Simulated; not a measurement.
## Single-point calculation, with input and output: CoO

- system: CoO (2 atoms in the cell)
- method: DFT, PBE, plane waves, PAW, spin-polarised

The structure derives from an entry of the Crystallography Open Database. Figures and captions count atoms from 1; the log counts them from 0 in places.

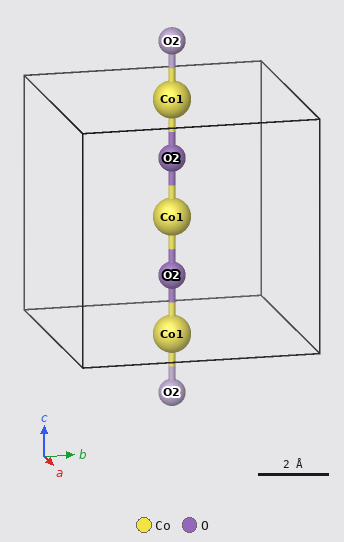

The input geometry (ball-and-stick view of the 2 repeat of the cell, with the vacuum cut short, seen slightly off an axis; neighbours outside the cell are drawn fainter; atoms are numbered from 1 in the order of the input). Near neighbours in the crystal (not all of them lie inside the picture): Co has 2 O at 1.73 Å; O has 2 Co at 1.73 Å.

Input file
```yaml
crystal:
  lattice:
    - [9.0, 0.0, 0.0]
    - [0.0, 9.3, 0.0]
    - [0.0, 0.0, 3.4643361209]
  atoms:
    - { symbol: Co, position: [0.5, 0.5, -0.0175001614], spin: 2.74 }
    - { symbol: O, position: [0.5, 0.5, 0.4825001614], spin: 0.5 }
basis:
  ecutwfc: 420
kpoints:
  mp_grid: { grid: [1, 1, 17] }
hamiltonian:
  xc: pbe
scf:
  occupations: { method: gaussian, width: 0.05 }
  initial_density: { chi_scale: 0.3 }
output:
  forces: true
  eigenvalues: true
  stress: true
magnetization:
  spin_polarized: true
```

Hardware: 2 threads of Intel Xeon @ 2.70GHz, 189 GiB of memory available, shared host.

Command:
```bash
dft run input.yaml --threads 2 --pin off --max-ram 5120MiB --backend cpu --events-out ev --progress --plain --runs-dir out
```

What the program printed
```
Warning: the atoms were moved onto the symmetric positions of the space group found under crystal.symmetry.tolerance 1.0e-5 (fractional; no operation is sought that the atoms, as they stand in a round, miss by more than twice it, and no atom is moved by as much as it), and the run uses the moved positions. Before a round's move an operation carried an atom to 1.12e-6 Å from where it should land, the largest such distance. Atom 0 (counting from 0) moved farthest, by 5.59e-7 Å; the longest move in fractions of the cell, of whichever atom, is 0.01 of the tolerance, in 1 round. To run the atoms as typed, lower crystal.symmetry.tolerance until the operations that they miss are no longer found, or set crystal.symmetry.detect: false (a key that needs symmetry detection or time reversal refuses this as the deck is read). The positions used, in the order of the run's atom list: position: [0.5, 0.5, -0.017499999999999995]; position: [0.5, 0.5, 0.48250000000000004];
Engine: dft, x86_64-unknown-linux-gnu
Pseudopotentials: kind: paw
Pseudopotential: Co, paw, valence charge 17, recommended cutoff 420 eV (normal), Co.paw
Pseudopotential: O, paw, valence charge 6, recommended cutoff 420 eV (normal), O.paw
Functional definition: PBE
  parameter kappa = 0.804
  parameter beta = 0.06672455060314922
  exchange = pbe_x(kappa = kappa, mu = beta*pi^2/3)
  correlation = pbe_c(beta = beta)
Crystal: 2 atoms, lattice volume = 289.965 Å³
Basis set: ecut = 420 eV, 5659 PW (Γ), exchange–correlation on 128×128×48 points (8 copies of the dense FFT grid, shifted against one another)
Bands: 18, of which v1, the nominal top of the filled ones, is band 12 counted from 1 (11 counted from 0)
Symmetry: 8 space group operations
Space group: Pmmm (ITA 47), of the structure as read, at distance tolerance 6.6e-5 Å
Magnetic group: BNS 47.249 (UNI 347), of the structure as read, at distance tolerance 6.6e-5 Å
k-points: 9 of 17
Non-local potential: Co, projectors of the file, l = 0: 3, l = 1: 2, l = 2: 3, l = 3: 1
Non-local potential: O, projectors of the file, l = 0: 2, l = 1: 2, l = 2: 1
PAW form: soft (Blöchl's): semilocal exchange-correlation on the pseudo side does not see the compensation charge
PAW one-centre angular grid: Co, 590 points (default); XC on 64 Gauss nodes
PAW one-centre angular grid: O, 110 points (default); XC on 64 Gauss nodes
Initial density: superposition of atomic densities (chi_scale 0.3, normalization cell, long waves kept (reshape's long-wave potential 0.12 eV rms))
Starting moments: Σ|m| = 3.24 μB on 2 of 2 sites
Initial wavefunctions: pseudopotential atomic-orbital guess
Functional: x = pbe(κ = 0.804, μ = 0.2195149727645171), c = pbe(β = 0.06672455060314922)
SCF iter   1: F=—  HF=-5701.934335 eV  |F-HF|=—  |Δ(HF+E_count)|=         —  Δρ=1.71e-1 (↑7.40e-2 ↓1.71e-1)  dr2=1.30e2  dr2_m=1.33e1  M=0.302 μB ∫|m|=0.307 μB  β_m=0.30  ethr=3.10e-3  ⟨swp⟩=6.2  Hψ=1882  notcnv=0
Mixer restart at iter 1: flushing history
preconditioner: auto → Resta (q_TF=auto, 1.788 Å⁻¹)  ε∞=1.8  [insulator: Δε(μ)=0.087 eV  Ē_g=9.348 eV  σ=0.050 eV  W_gap=0.66  n_scr=20 (ndim 8)  ℏωp=8.4 eV  f_vac=0.796  D(μ)=2.44/eV (n_scr^D=8)  ε∞_Penn≈1.8  vacuum switching on, ρ_ref=6.3e-3 e/Å³]
spin=Collinear: Resta preconditioning applied to the charge; magnetization (m = ρ↑ − ρ↓) channel mixes plain (no charge-response kernel on spin).
SCF iter   2: F=—  HF=-5690.068352 eV  |F-HF|=—  |Δ(HF+E_count)|=    1.19e1  Δρ=5.97e-2 (↑5.97e-2 ↓2.34e-2)  dr2=6.04e0  dr2_m=1.47e0  M=1.117 μB ∫|m|=1.158 μB  β_m=0.29  ethr=3.10e-3  ⟨swp⟩=4.6  Hψ=1259  notcnv=0  defer=27
preconditioner: auto → LDOS  [metal: Δε(μ)=0.008 eV  Ē_g=6.501 eV  σ=0.050 eV  W_gap=0.09  n_scr=20 (ndim 8)  ℏωp=7.9 eV  f_vac=0.804  D(μ)=15.91/eV (n_scr^D=158)]
spin=Collinear: LDOS preconditioning applied to the charge; magnetization (m = ρ↑ − ρ↓) channel mixes plain (no charge-response kernel on spin).
SCF iter   3: F=—  HF=-5688.871148 eV  |F-HF|=—  |Δ(HF+E_count)|=    1.20e0  Δρ=2.67e-2 (↑2.67e-2 ↓1.75e-2)  dr2=5.30e-1  dr2_m=9.33e-1  M=1.118 μB ∫|m|=1.133 μB  β_m=0.43  ethr=3.10e-3  ⟨swp⟩=2.9  Hψ=834  notcnv=0  defer=25
SCF iter   4: F=—  HF=-5690.190563 eV  |F-HF|=—  |Δ(HF+E_count)|=    1.32e0  Δρ=8.82e-3 (↑3.09e-3 ↓8.82e-3)  dr2=6.20e-2  dr2_m=4.56e-2  M=1.588 μB ∫|m|=1.594 μB  β_m=0.46  ethr=2.30e-3  ⟨swp⟩=2.8  Hψ=760  notcnv=0  defer=24
SCF iter   5: F=—  HF=-5690.756780 eV  |F-HF|=—  |Δ(HF+E_count)|=         —  Δρ=8.82e-3 (↑2.50e-3 ↓8.82e-3)  dr2=5.61e-2  dr2_m=5.31e-2  M=1.602 μB ∫|m|=1.611 μB  β_m=1.00  ethr=2.69e-4  ⟨swp⟩=3.4  Hψ=707  notcnv=0  defer=24  κ⁻¹=1.9e-3(r=3)
SCF iter   6: F=—  HF=-5690.914356 eV  |F-HF|=—  |Δ(HF+E_count)|=   1.58e-1  Δρ=1.71e-2 (↑7.90e-3 ↓1.71e-2)  dr2=2.39e-1  dr2_m=3.91e-1  M=2.054 μB ∫|m|=2.065 μB  β_m=0.46  ethr=2.17e-4  ⟨swp⟩=3.7  Hψ=824  notcnv=0  defer=23
SCF iter   7: F=—  HF=-5690.873452 eV  |F-HF|=—  |Δ(HF+E_count)|=   4.09e-2  Δρ=8.89e-3 (↑6.65e-3 ↓8.89e-3)  dr2=1.04e-2  dr2_m=1.53e-1  M=2.058 μB ∫|m|=2.068 μB  β_m=0.44  ethr=2.17e-4  ⟨swp⟩=4.4  Hψ=706  notcnv=0  defer=22
SCF iter   8: F=—  HF=-5690.884703 eV  |F-HF|=—  |Δ(HF+E_count)|=   1.13e-2  Δρ=3.71e-3 (↑2.97e-3 ↓3.71e-3)  dr2=1.18e-2  dr2_m=2.32e-2  M=2.059 μB ∫|m|=2.071 μB  β_m=0.75  ethr=4.53e-5  ⟨swp⟩=2.4  Hψ=678  notcnv=0  defer=22
SCF iter   9: F=—  HF=-5690.980857 eV  |F-HF|=—  |Δ(HF+E_count)|=         —  Δρ=1.48e-2 (↑1.21e-2 ↓1.48e-2)  dr2=4.43e-2  dr2_m=4.69e-1  M=2.599 μB ∫|m|=2.614 μB  β_m=0.75  ethr=4.53e-5  ⟨swp⟩=2.9  Hψ=679  notcnv=0  defer=22
Mixer restart at iter 9: flushing history
SCF iter  10: F=—  HF=-5690.993097 eV  |F-HF|=—  |Δ(HF+E_count)|=   1.22e-2  Δρ=1.09e-2 (↑1.00e-2 ↓1.09e-2)  dr2=4.14e-2  dr2_m=2.76e-1  M=2.914 μB ∫|m|=2.928 μB  β_m=0.38  ethr=4.53e-5  ⟨swp⟩=3.3  Hψ=656  notcnv=0  defer=22
SCF iter  11: F=—  HF=-5691.008492 eV  |F-HF|=—  |Δ(HF+E_count)|=   1.54e-2  Δρ=1.72e-3 (↑1.72e-3 ↓1.29e-3)  dr2=8.03e-3  dr2_m=2.15e-3  M=2.994 μB ∫|m|=3.009 μB  β_m=0.60  ethr=4.53e-5  ⟨swp⟩=2.7  Hψ=781  notcnv=0  defer=22
SCF iter  12: F=—  HF=-5691.008926 eV  |F-HF|=—  |Δ(HF+E_count)|=   4.34e-4  Δρ=1.84e-3 (↑1.32e-3 ↓1.84e-3)  dr2=1.37e-3  dr2_m=5.96e-3  M=2.999 μB ∫|m|=3.014 μB  β_m=0.69  ethr=3.49e-5  ⟨swp⟩=2.8  Hψ=589  notcnv=0  defer=22
SCF iter  13: F=—  HF=-5691.010140 eV  |F-HF|=—  |Δ(HF+E_count)|=   1.21e-3  Δρ=7.11e-4 (↑6.06e-4 ↓7.11e-4)  dr2=3.32e-4  dr2_m=1.08e-3  M=2.996 μB ∫|m|=3.011 μB  β_m=0.82  ethr=5.94e-6  ⟨swp⟩=3.2  Hψ=580  notcnv=0  defer=23
SCF iter  14: F=—  HF=-5691.010321 eV  |F-HF|=—  |Δ(HF+E_count)|=   1.81e-4  Δρ=1.93e-4 (↑1.57e-4 ↓1.93e-4)  dr2=2.25e-5  dr2_m=7.09e-5  M=2.998 μB ∫|m|=3.013 μB  β_m=0.75  ethr=1.44e-6  ⟨swp⟩=2.0  Hψ=559  notcnv=0  defer=26
SCF iter  15: F=—  HF=-5691.010256 eV  |F-HF|=—  |Δ(HF+E_count)|=   6.53e-5  Δρ=3.38e-5 (↑1.33e-5 ↓3.38e-5)  dr2=2.05e-6  dr2_m=6.54e-7  M=2.998 μB ∫|m|=3.013 μB  β_m=0.87  ethr=9.79e-8  ⟨swp⟩=2.0  Hψ=552  notcnv=0  defer=26
SCF iter  16: F=—  HF=-5691.010258 eV  |F-HF|=—  |Δ(HF+E_count)|=   1.88e-6  Δρ=2.35e-5 (↑2.35e-5 ↓1.67e-5)  dr2=3.23e-7  dr2_m=1.01e-6  M=2.998 μB ∫|m|=3.013 μB  β_m=0.86  ethr=8.90e-9  ⟨swp⟩=2.0  Hψ=471  notcnv=0  defer=26
SCF iter  17: F=—  HF=-5691.010258 eV  |F-HF|=—  |Δ(HF+E_count)|=   9.43e-9  Δρ=2.60e-6 (↑2.60e-6 ↓1.75e-6)  dr2=3.23e-9  dr2_m=1.13e-8  M=2.998 μB ∫|m|=3.013 μB  β_m=0.92  ethr=1.40e-9  ⟨swp⟩=2.1  Hψ=463  notcnv=0  defer=26
SCF iter  18: F=-5691.010258 eV  HF=-5691.010258 eV  |F-HF|=9.08e-10  |Δ(HF+E_count)|=   5.11e-9  Δρ=3.61e-7 (↑2.46e-7 ↓3.61e-7)  dr2=6.03e-10  dr2_m=1.97e-11  M=2.998 μB ∫|m|=3.013 μB  ethr=1.41e-11  ⟨swp⟩=9.4  Hψ=1655  notcnv=0
SCF 1 converged in 18 iterations: F = -5691.010258 eV  dr2 = 6.03e-10
  greatest PAW one-centre occupation: 1.002 electrons in one spin orbital (limit 2), on the Co atom at site 0 (counted from 0), in its partial waves of l = 1
Symmetry: 4 space group operations
Initial density: read from a saved state, or passed on in memory by an earlier SCF of this step, an earlier step, the calling program or the single point that the run made first
Starting moments: Σ|m| = 3.24 μB on 2 of 2 sites; this step starts from the density that it was given
Initial wavefunctions: those read from a saved state, or passed on in memory by an earlier step or the calling program
iter 1 solved again at ethr=2.63e-12 eV; its pass at ethr=4.35e-6 eV (dr2=6.06e-10 eV) is discarded
SCF iter   1: F=—  HF=-5691.010258 eV  |F-HF|=—  |Δ(HF+E_count)|=         —  Δρ=3.63e-7 (↑2.46e-7 ↓3.63e-7)  dr2=6.06e-10  dr2_m=1.98e-11  M=2.998 μB ∫|m|=3.013 μB  ethr=2.63e-12  ⟨swp⟩=1.0  Hψ=1799  notcnv=0
preconditioner: auto → Resta (q_TF=auto, 1.788 Å⁻¹)  ε∞=1.8  [insulator: Δε(μ)=0.132 eV  Ē_g=9.294 eV  σ=0.050 eV  W_gap=0.93  n_scr=20 (ndim 8)  ℏωp=8.4 eV  f_vac=0.819  D(μ)=0.77/eV (n_scr^D=2)  ε∞_Penn≈1.8  vacuum switching on, ρ_ref=6.3e-3 e/Å³]
spin=Collinear: Resta preconditioning applied to the charge; magnetization (m = ρ↑ − ρ↓) channel mixes plain (no charge-response kernel on spin).
SCF iter   2: F=—  HF=-5691.010257 eV  |F-HF|=—  |Δ(HF+E_count)|=   2.05e-7  Δρ=1.21e-5 (↑8.02e-6 ↓1.21e-5)  dr2=3.15e-7  dr2_m=2.25e-8  M=2.998 μB ∫|m|=3.013 μB  ethr=4.35e-6  ⟨swp⟩=1.0  Hψ=1181  notcnv=0
SCF iter   3: F=-5691.010258 eV  HF=-5691.010258 eV  |F-HF|=1.25e-8  |Δ(HF+E_count)|=   1.88e-7  Δρ=1.62e-6 (↑1.62e-6 ↓1.30e-6)  dr2=1.06e-8  dr2_m=3.58e-10  M=2.998 μB ∫|m|=3.013 μB  ethr=4.35e-10  ⟨swp⟩=1.5  Hψ=882  notcnv=0
an SCF along what the orbitals of the run's state read of its open shells (or to have them read: on a GPU, or by another smearing), with 4 of the crystal's symmetry operations given up, reached no lower state that the run goes on to. This is no proof of a minimum
iter 1 solved again at ethr=4.35e-10 eV; its pass at ethr=4.35e-6 eV (dr2=1.42e-7 eV) is discarded
SCF iter   1: F=—  HF=-5691.010258 eV  |F-HF|=—  |Δ(HF+E_count)|=         —  Δρ=3.63e-7 (↑2.47e-7 ↓3.63e-7)  dr2=6.10e-10  dr2_m=1.88e-11  M=2.998 μB ∫|m|=3.013 μB  ethr=4.35e-10  ⟨swp⟩=1.2  Hψ=3685  notcnv=0
spin=Collinear: Resta preconditioning applied to the charge; magnetization (m = ρ↑ − ρ↓) channel mixes plain (no charge-response kernel on spin).
SCF iter   2: F=—  HF=-5691.011179 eV  |F-HF|=—  |Δ(HF+E_count)|=   9.22e-4  Δρ=2.17e-3 (↑1.10e-3 ↓2.17e-3)  dr2=1.71e-2  dr2_m=1.78e-3  M=2.997 μB ∫|m|=3.012 μB  ethr=4.35e-6  ⟨swp⟩=1.0  Hψ=1786  notcnv=0
SCF iter   3: F=—  HF=-5691.011377 eV  |F-HF|=—  |Δ(HF+E_count)|=   1.97e-4  Δρ=1.12e-3 (↑9.72e-4 ↓1.12e-3)  dr2=6.87e-3  dr2_m=6.78e-5  M=2.998 μB ∫|m|=3.014 μB  ethr=4.35e-6  ⟨swp⟩=1.0  Hψ=1009  notcnv=0
an SCF along what the orbitals of the run's state read of its open shells (or to have them read: on a GPU, or by another smearing), with 4 of the crystal's symmetry operations given up, reached no lower state that the run goes on to. This is no proof of a minimum
SCF converged after 18 iterations
Magnetization: 2.9979 μB (12.9989 up, 10.0011 down)
Absolute magnetization: 3.0131 μB (∫|ρ↑−ρ↓|, with the PAW one-centre terms)
Spin contamination: 0.0136 ħ² per cell (⟨S²⟩ above its minimum at these occupations)
Per-site moments (μB) at R_I (Å): [(2.0703070175345184, 0.714519324935625), (0.3129620777202276, 0.714519324935625)]
Free energy (F): -5691.010258 eV
Harris-Foulkes:  -5691.010258 eV  (|F-HF|=9.08e-10)
Internal energy: -5691.009295 eV  (E = F + TS)
E sigma→0 (E₀):  -5691.009776 eV
Entropy (-TS):   -0.000962 eV (-0.481 meV/atom)
Fermi energy:    -3.562021 eV
--- Per-component energies (eV) ---
  E_band       = -698.986776
  E_kinetic    = 618.273762
  E_local      = -9173.291098  (includes V_loc(G=0)·N_el)
  E_nonlocal   = 508.777002
  E_hartree    = 4082.670852
  E_xc         = -227.355564
  E_vxc        = -291.800275  (∫ρ·V_xc dr)
  E_paw        = -1675.077556  (= ΣΔE_a)
  E_vpaw       = -526.292871  (= ΣTr[D̂ρ^β])
  E_aug_tail   = 0.002573  (compensation charges beyond the density's cutoff)
  E_ewald      = 174.990733
  E_smearing   = -0.000962  (= −TS)
  E_closure    = -0.000000  (closes the sum)
  Σ components = -5691.010258   (vs F -5691.010258, Δ=0.00e0)
--- Forces (eV/Å), atoms counted from 1 ---
  atom   1  Co     0.00000000     0.00000000     0.00000000
  atom   2  O      0.00000000     0.00000000     0.00000000
  max |Σ_I F_I| component: 1.14e-28 eV/Å
--- Stress (GPa, compression-positive) ---
       -0.004224       0.000000       0.000000
        0.000000      -0.003339       0.000000
        0.000000       0.000000      -0.000836
  P = ⅓ Tr σ = -0.0028 GPa (-0.028 kbar)
--- Band table (eV; the first three rows and the last of 18) ---
  k-point 0 ↑: bands = ["-100.4358", "-63.8336", "-63.6490", "-63.6489", "-22.1902", "-7.4131", "-6.9326", "-6.7997", "-6.7994", "-6.4791", "-6.4791", "-6.0175", "-5.8301", "-0.8539", "0.9634", "1.0218", "1.4795", "1.8787"]
  k-point 1 ↑: bands = ["-100.4359", "-63.8338", "-63.6490", "-63.6489", "-22.1677", "-7.6588", "-7.0732", "-7.0730", "-6.9316", "-6.1776", "-6.1775", "-5.8790", "-5.8289", "-0.7514", "0.9903", "1.0478", "1.5416", "1.9217"]
  k-point 2 ↑: bands = ["-100.4359", "-63.8341", "-63.6489", "-63.6489", "-22.1026", "-8.2053", "-7.4272", "-7.4270", "-6.9288", "-5.8252", "-5.7412", "-5.7411", "-5.6275", "-0.4707", "1.0685", "1.1233", "1.7272", "2.0508"]
  k-point 8 ↓: bands = ["-97.6358", "-61.1092", "-60.9035", "-60.9034", "-20.8218", "-10.3852", "-7.2938", "-7.2936", "-4.4801", "-3.2201", "-3.1279", "-1.6246", "-1.6246", "2.3507", "2.3686", "2.7887", "3.5060", "4.5851"]
```

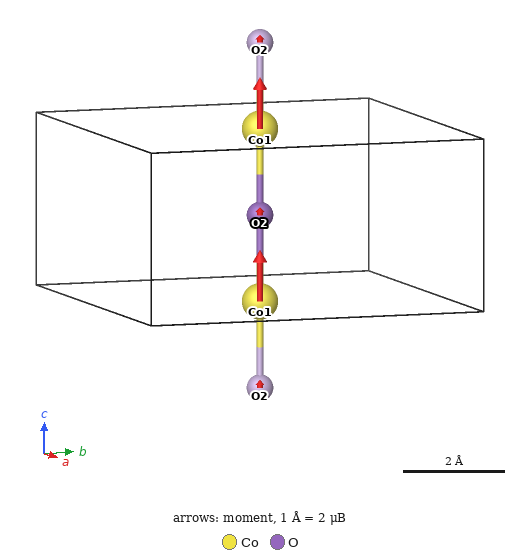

Magnetic moments of the sites as red arrows (ball-and-stick view of the cell of the calculation, with the vacuum cut short, seen slightly off an axis; neighbours outside the cell are drawn fainter; atoms are numbered from 1 in the order of the input); small moments hardly show. The run is collinear, so the axis drawn is arbitrary. Site moments: Co1 (2.07 μB); O2 (0.31 μB). They are counted near the atoms and needn't add up to the moment of the cell.

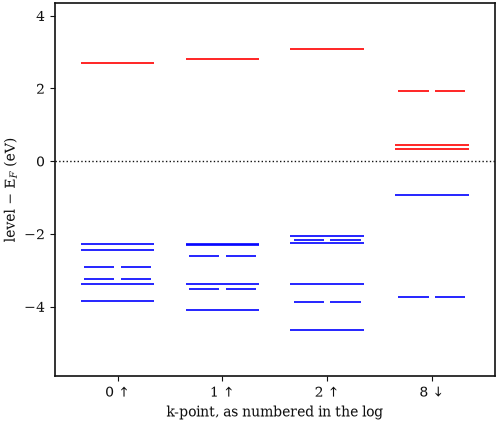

Kohn–Sham levels near the Fermi level (dotted) at the few k-points that the log prints; levels within 0.02 eV of each other stand side by side. The system is metallic on the full mesh.

Summary

- outcome: converged
- electrons treated: 23
- free energy: −5691.0103 eV
- Fermi energy: −3.562 eV
- gap on the k-point mesh: none (metallic)
- net moment of the cell: 3.00 μB
- integrated absolute moment: 3.01 μB
- largest force (length of the vector): under 0.001 eV/Å
- wall time: 36 s (CPU time 64 s)
- peak memory: 0.59 GiB

Settings chosen away from the usual ones: scf.initial_density.chi_scale set to 0.3. Warnings of the run: the structure was made exactly symmetric.
